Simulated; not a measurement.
**CH₄B (doublet): correlated methods under varied settings**

Aim: run CH₄B (doublet) at one geometry under a spread of methods and options, and see what each costs and gives.

Computed with an electronic-structure code, Gaussian basis. Level: the settings change from run to run.

19 further runs of the same task are left out: 10 that didn't finish, 9 set aside as unsound or not needed. Runs told in other sessions of the task aren't counted.

**1. What is computed**

The geometry is a PBE0/def2-TZVP stationary point (not a proven minimum).

6 atoms, charge 0, spin multiplicity 2.

Atoms are counted from 1 here; the program's logs count them from 0.

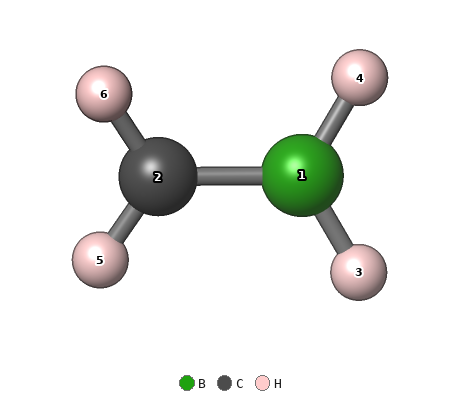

The structure; boron green, carbon dark grey, hydrogen pink; atoms are numbered from 1 in the order of the file.

**2. HF (UHF)/cc-pVDZ**

in.yaml reads:

```yaml
crystal:
  periodic: [false, false, false]
  atoms:
    - {symbol: B, position_ang: [0.000000, 0.000000, 0.794931]}
    - {symbol: C, position_ang: [0.000000, 0.000000, -0.728406]}
    - {symbol: H, position_ang: [0.072011, 1.031163, 1.398445]}
    - {symbol: H, position_ang: [-0.072010, -1.031163, 1.398445]}
    - {symbol: H, position_ang: [-0.081830, 0.907428, -1.321721]}
    - {symbol: H, position_ang: [0.081830, -0.907428, -1.321721]}
basis:
  gaussian: {orbitals: cc-pVDZ, fitting: {mean_field: def2-universal-jkfit}}
magnetization: {spin_polarized: true, initial_magnetization: 1}
hamiltonian: {xc: hf}
output: {orbitals: {seedname: orbitals}}
```

On the command line:

```sh
> dft run in.yaml --threads 1 --pin off --events-out ev --progress --plain --max-ram 2393MiB
```

The log of the run:

```text
Functional definition: HF
  name "HF"
  cite "Fock, Z. Phys. 61, 126 (1930) doi:10.1007/BF01340294"
  parent pbe
  exchange = exact_x
  correlation = 0
222 factors; integrals over basis functions are off by at most 2.6e-1 eV
mean field evaluation 1: about -1763.0826 eV, gradient 1.1e1 eV
mean field evaluation 2: about -1763.9821 eV, gradient 3.0e0 eV
mean field evaluation 4: about -1764.0800 eV, gradient 4.0e-1 eV
mean field evaluation 8: about -1764.0853 eV, gradient 1.5e-5 eV
mean field -1764.08532796 eV, -64.8289400624 hartree, gradient 1.5e-5 eV, S^2 0.757159; 0 other end points of the search recorded, 0 dependent functions left out
reference -1764.08532796 eV, -64.8289400624 hartree; 8, 7 occupied and 40, 41 virtual orbitals, 222 factors
Total energy: -1764.08532796 eV, -64.8289400624 hartree
```

Wall time 0.15 s (1 thread of Intel Xeon at 2.80GHz, shared host).

From the report: ⟨S²⟩ of the determinant 0.757 (pure doublet: 0.75).

**3. MP2 on ROHF/cc-pVDZ**

in.yaml: that of step 2 with these lines changed.

```diff
@@ -10,5 +10,4 @@
 basis:
-  gaussian: {orbitals: cc-pVDZ, fitting: {mean_field: def2-universal-jkfit}}
-magnetization: {spin_polarized: true, initial_magnetization: 1}
-hamiltonian: {xc: hf}
-output: {orbitals: {seedname: orbitals}}
+  gaussian: {orbitals: cc-pVDZ}
+magnetization: {spin_polarized: false, initial_magnetization: 1}
+correlation: {method: mp2, electrons: outside_noble_gas}
```

Launched as before.

The log of the run:

```text
Functional definition: HF
  name "HF"
  cite "Fock, Z. Phys. 61, 126 (1930) doi:10.1007/BF01340294"
  parent pbe
  exchange = exact_x
  correlation = 0
436 factors; integrals over basis functions are off by at most 9.6e-4 eV
mean field evaluation 1: about -1763.0681 eV, gradient 1.5e1 eV
mean field evaluation 2: about -1763.0681 eV, gradient 1.5e1 eV
mean field evaluation 4: about -1763.9966 eV, gradient 1.2e0 eV
mean field evaluation 8: about -1764.0025 eV, gradient 8.8e-4 eV
mean field -1764.00253054 eV, -64.8258973133 hartree, gradient 1.6e-6 eV, S^2 0.750000; 0 other end points of the search recorded, 0 dependent functions left out
mean field evaluation 16: about -1764.0798 eV, gradient 4.0e-1 eV
2 core orbitals not correlated: weight in the atoms' cores, before any rotation towards them, 1.000 or more for the frozen orbitals, at most 0.000 for the correlated occupied ones
reference -1764.00253054 eV, -64.8258973133 hartree; 6, 5 occupied and 40, 41 virtual orbitals, 436 factors
second order -5.49976187 eV of doubles, -0.05092812 eV of singles
Total energy: -1769.55322052 eV, -65.0298814080 hartree
```

It took 0.36 s on 1 thread of Intel Xeon at 2.80GHz, shared host.

**4. HF (ROHF)/6-31G***

in.yaml: that of step 3 with these lines changed.

```diff
@@ -10,4 +10,6 @@
 basis:
-  gaussian: {orbitals: cc-pVDZ}
+  gaussian: {orbitals: "6-31G*"}
 magnetization: {spin_polarized: false, initial_magnetization: 1}
-correlation: {method: mp2, electrons: outside_noble_gas}
+hamiltonian: {xc: hf}
+scf: {lower_state_search: light}
+output: {forces: true, orbitals: {seedname: orbitals}}
```

The command is unchanged.

The log of the run:

```text
Functional definition: HF
  name "HF"
  cite "Fock, Z. Phys. 61, 126 (1930) doi:10.1007/BF01340294"
  parent pbe
  exchange = exact_x
  correlation = 0
412 factors; integrals over basis functions are off by at most 1.4e-3 eV
mean field evaluation 1: about -1763.0116 eV, gradient 1.5e1 eV
mean field evaluation 2: about -1763.0124 eV, gradient 1.5e1 eV
mean field evaluation 4: about -1763.8567 eV, gradient 9.5e-1 eV
mean field evaluation 8: about -1763.8605 eV, gradient 9.4e-4 eV
mean field -1763.86052221 eV, -64.8206786035 hartree, gradient 7.0e-6 eV, S^2 0.750000; 0 other end points of the search recorded, 0 dependent functions left out
the calculation of the forces begins
reference -1763.86052221 eV, -64.8206786035 hartree; 8, 7 occupied and 30, 31 virtual orbitals, 412 factors
Total energy: -1763.86052221 eV, -64.8206786035 hartree
Atom 0 at     0.000000     0.000000     0.794931 Å, force     0.000000    -0.000000     0.407554 eV/Å
Atom 1 at     0.000000     0.000000    -0.728406 Å, force    -0.000000     0.000000    -0.741069 eV/Å
Atom 2 at     0.072011     1.031163     1.398445 Å, force    -0.052718    -0.127899    -0.032898 eV/Å
Atom 3 at    -0.072010    -1.031163     1.398445 Å, force     0.052718     0.127899    -0.032898 eV/Å
Atom 4 at    -0.081830     0.907428    -1.321721 Å, force     0.077813    -0.311107     0.199656 eV/Å
Atom 5 at     0.081830    -0.907428    -1.321721 Å, force    -0.077813     0.311107     0.199656 eV/Å
Dipole moment:    -0.000000     0.000000    -0.214517 e Å
```

It took 0.3 s on 1 thread of Intel Xeon at 2.80GHz, shared host.

**5. BCCD(T) on ROHF/def2-SVP**

in.yaml: that of step 4 with these lines changed.

```diff
@@ -10,6 +10,5 @@
 basis:
-  gaussian: {orbitals: "6-31G*"}
+  gaussian: {orbitals: def2-SVP}
 magnetization: {spin_polarized: false, initial_magnetization: 1}
-hamiltonian: {xc: hf}
-scf: {lower_state_search: light}
-output: {forces: true, orbitals: {seedname: orbitals}}
+correlation: {method: bccd_t, electrons: outside_noble_gas, diis_vectors: 4}
+output: {forces: true}
```

Same command.

The log of the run:

```text
Functional definition: HF
  name "HF"
  cite "Fock, Z. Phys. 61, 126 (1930) doi:10.1007/BF01340294"
  parent pbe
  exchange = exact_x
  correlation = 0
500 factors; integrals over basis functions are off by at most 1.2e-3 eV
mean field evaluation 1: about -1761.6617 eV, gradient 1.5e1 eV
mean field evaluation 2: about -1761.6624 eV, gradient 1.5e1 eV
mean field evaluation 4: about -1762.5870 eV, gradient 1.2e0 eV
mean field evaluation 8: about -1762.5931 eV, gradient 1.0e-3 eV
mean field evaluation 16: about -1762.5931 eV, gradient 1.9e-6 eV
mean field -1762.59312549 eV, -64.7741026333 hartree, gradient 1.9e-6 eV, S^2 0.750000; 0 other end points of the search recorded, 0 dependent functions left out
mean field evaluation 32: about -1761.6773 eV, gradient 1.1e1 eV
2 core orbitals not correlated: weight in the atoms' cores, before any rotation towards them, 1.000 or more for the frozen orbitals, at most 0.000 for the correlated occupied ones
reference -1762.59312549 eV, -64.7741026333 hartree; 6, 5 occupied and 40, 41 virtual orbitals, 500 factors
second order -5.50521404 eV of doubles, -0.04888465 eV of singles
cycle   1  -6.28367907 eV  change   -7.3e-1 eV  update   5.3e-2
cycle   2  -6.49740734 eV  change   -2.1e-1 eV  update   1.8e-2
cycle   3  -6.50984276 eV  change   -1.2e-2 eV  update   6.0e-3
cycle   4  -6.50754852 eV  change    2.3e-3 eV  update   2.8e-3
cycle   5  -6.50675693 eV  change    7.9e-4 eV  update   1.3e-3
cycle   6  -6.50685418 eV  change   -9.7e-5 eV  update   5.7e-4
cycle   7  -6.50691429 eV  change   -6.0e-5 eV  update   3.2e-4
cycle   8  -6.50680867 eV  change    1.1e-4 eV  update   1.5e-4
cycle   9  -6.50677780 eV  change    3.1e-5 eV  update   6.7e-5
cycle  10  -6.50675653 eV  change    2.1e-5 eV  update   2.7e-5
cycle  11  -6.50675628 eV  change    2.4e-7 eV  update   9.5e-6
cycle  12  -6.50675528 eV  change    1.0e-6 eV  update   4.3e-6
cycle  13  -6.50675639 eV  change   -1.1e-6 eV  update   1.9e-6
perturbative correction -0.14687208 eV, -0.0053974496 hartree
the calculation of the forces begins
Total energy: -1769.24675397 eV, -65.0186189698 hartree
Atom 0 at     0.000000     0.000000     0.794931 Å, force     0.000000     0.000000     0.228482 eV/Å
Atom 1 at     0.000000     0.000000    -0.728406 Å, force     0.000000    -0.000000    -0.152512 eV/Å
Atom 2 at     0.072011     1.031163     1.398445 Å, force    -0.002043     0.231391     0.144707 eV/Å
Atom 3 at    -0.072010    -1.031163     1.398445 Å, force     0.002043    -0.231391     0.144707 eV/Å
Atom 4 at    -0.081830     0.907428    -1.321721 Å, force    -0.007877     0.316724    -0.182691 eV/Å
Atom 5 at     0.081830    -0.907428    -1.321721 Å, force     0.007877    -0.316724    -0.182691 eV/Å
Dipole moment:     0.000000     0.000000    -0.250460 e Å
```

Run time: 5.5 s. Hardware: 1 thread of Intel Xeon at 2.80GHz, shared host; peak memory 0.27 GiB.

From the report: correlation -6.6536 eV; largest double amplitude 0.03.

**6. CCSDT on UHF/6-31G**

in.yaml: that of step 5 with these lines changed.

```diff
@@ -10,5 +10,6 @@
 basis:
-  gaussian: {orbitals: def2-SVP}
-magnetization: {spin_polarized: false, initial_magnetization: 1}
-correlation: {method: bccd_t, electrons: outside_noble_gas, diis_vectors: 4}
+  gaussian: {orbitals: 6-31G}
+magnetization: {spin_polarized: true, initial_magnetization: 1}
+correlation: {method: ccsdt, electrons: valence}
+scf: {lower_state_search: off}
 output: {forces: true}
```

The command is unchanged.

The log of the run:

```text
Functional definition: HF
  name "HF"
  cite "Fock, Z. Phys. 61, 126 (1930) doi:10.1007/BF01340294"
  parent pbe
  exchange = exact_x
  correlation = 0
these checks for a lower state are left out or cut short: starts, cluster_reference, orbital_swaps, neighbouring_geometries, increment
614 factors; integrals over basis functions are off by at most 1.9e-7 eV
mean field evaluation 1: about -1762.4950 eV, gradient 9.6e0 eV
mean field evaluation 2: about -1762.4930 eV, gradient 9.6e0 eV
mean field evaluation 4: about -1763.2665 eV, gradient 8.9e-1 eV
mean field evaluation 8: about -1763.2824 eV, gradient 5.0e-3 eV
mean field -1763.28244161 eV, -64.7994345334 hartree, gradient 6.7e-6 eV, S^2 0.756903; 0 other end points of the search recorded, 0 dependent functions left out
2 core orbitals not correlated: weight in the atoms' cores, before any rotation towards them, 1.000 or more for the frozen orbitals, at most 0.000 for the correlated occupied ones
reference -1763.28244161 eV, -64.7994345334 hartree; 6, 5 occupied and 18, 19 virtual orbitals, 614 factors
second order -3.30308580 eV of doubles, -0.00000000 eV of singles
cycle   1  -3.83283214 eV  change   -5.3e-1 eV  update   5.7e-2
cycle   2  -4.12453561 eV  change   -2.9e-1 eV  update   2.4e-2
cycle   3  -4.15065713 eV  change   -2.6e-2 eV  update   8.9e-3
cycle   4  -4.15119473 eV  change   -5.4e-4 eV  update   4.4e-3
cycle   5  -4.15100229 eV  change    1.9e-4 eV  update   1.6e-3
cycle   6  -4.15082808 eV  change    1.7e-4 eV  update   8.8e-4
cycle   7  -4.15090278 eV  change   -7.5e-5 eV  update   5.5e-4
cycle   8  -4.15113037 eV  change   -2.3e-4 eV  update   3.1e-4
cycle   9  -4.15108558 eV  change    4.5e-5 eV  update   1.3e-4
cycle  10  -4.15106139 eV  change    2.4e-5 eV  update   5.3e-5
cycle  11  -4.15109116 eV  change   -3.0e-5 eV  update   1.9e-5
cycle  12  -4.15108792 eV  change    3.2e-6 eV  update   7.5e-6
cycle  13  -4.15109009 eV  change   -2.2e-6 eV  update   3.2e-6
cycle  14  -4.15108687 eV  change    3.2e-6 eV  update   1.4e-6
cycle  15  -4.15108550 eV  change    1.4e-6 eV  update   5.6e-7
cycle  16  -4.15108527 eV  change    2.2e-7 eV  update   2.3e-7
the calculation of the forces begins
Total energy: -1767.43352688 eV, -64.9519841034 hartree
Atom 0 at     0.000000     0.000000     0.794931 Å, force    -0.000000     0.000000     0.490502 eV/Å
Atom 1 at     0.000000     0.000000    -0.728406 Å, force     0.000000    -0.000000    -0.480676 eV/Å
Atom 2 at     0.072011     1.031163     1.398445 Å, force     0.007038     0.207197     0.195286 eV/Å
Atom 3 at    -0.072010    -1.031163     1.398445 Å, force    -0.007038    -0.207197     0.195286 eV/Å
Atom 4 at    -0.081830     0.907428    -1.321721 Å, force    -0.020320     0.318982    -0.200199 eV/Å
Atom 5 at     0.081830    -0.907428    -1.321721 Å, force     0.020320    -0.318982    -0.200199 eV/Å
Dipole moment:     0.000000     0.000000    -0.248201 e Å
Checks for a lower state left out: starts, cluster_reference, orbital_swaps, neighbouring_geometries, increment
```

It took 15 s on 1 thread of Intel Xeon at 2.80GHz, shared host; peak memory 0.33 GiB.

From the report: ⟨S²⟩ of the determinant 0.757 (pure doublet: 0.75); correlation -4.1511 eV; T1 0.012; largest double amplitude 0.03.

**7. The runs in one table**

Where basis and cores are those of an earlier UCCSDT(Q)/cc-pVDZ run (-1770.7113 eV), and the records show the same count of frozen orbitals and kind of state, the miss against it is given; a blank cell means that this couldn't be shown.

```tsv
level	correlated	functions	energy (eV)	from UCCSDT(Q) (meV)	time
HF (UHF)/cc-pVDZ		48	-1764.0853	6625.9	0.15 s
MP2 on ROHF/cc-pVDZ	outside noble gas	48	-1769.5532	1158.1	0.36 s
HF (ROHF)/6-31G*		38	-1763.8605		0.3 s
BCCD(T) on ROHF/def2-SVP	outside noble gas	48	-1769.2468		5.5 s
CCSDT on UHF/6-31G	valence	26	-1767.4335		15 s
```

**8. Outcome**

```
quantity                     value
    runs                         5
quickest  HF (UHF)/cc-pVDZ, 0.15 s
 slowest  CCSDT on UHF/6-31G, 15 s
```

What this shows: Total energies in different bases, with other cores or another treatment of relativity can't be set against each other. CCSDT on UHF/6-31G took 97 times as long as HF (UHF)/cc-pVDZ; the jobs differ in more than the method. Hartree-Fock, CASSCF and CASCI lack dynamic correlation by design.
